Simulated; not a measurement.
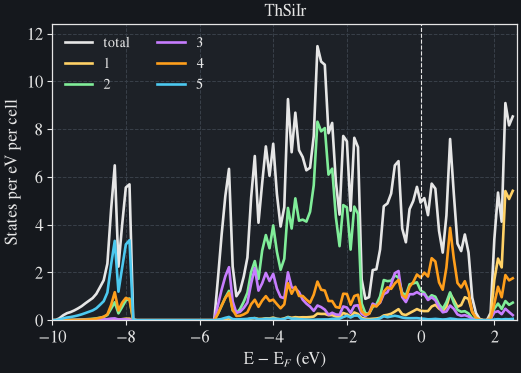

Density of states. Energies are counted from the Fermi level. The partial curves are projected on Löwdin-orthogonalised atomic shells.

Calculation on ThSiIr, space group I4_1md, 6 atoms in the cell, ThSiIr type.

DFT PBE+U by linear response, scalar-relativistic, plane waves, PAW, no spin polarisation, 8×8×8 k mesh, 420 eV cutoff.

Question: The numbered curves are projections. Which is which? The candidates: Ir 5d, Si 3p, Si 3s, Th 5f, Th 6d.

Answer: 1 is Th 5f; 2 is Ir 5d; 3 is Si 3p; 4 is Th 6d; 5 is Si 3s.

Question: Metal or insulator, and how many states lie at the Fermi level?

Answer: It is a metal. The density of states at the Fermi level is about 5 per eV and cell (mean within 0.25 eV), or 0.83 per atom.

Spin-orbit coupling is left out, which matters for Th and Ir.

Cost: the run behind this (6 atoms in its input) needed 6.9 min of wall time on 8 threads of Arm Neoverse V2, with a peak memory of 2.2 GiB. The host was shared, and the program was a development build.
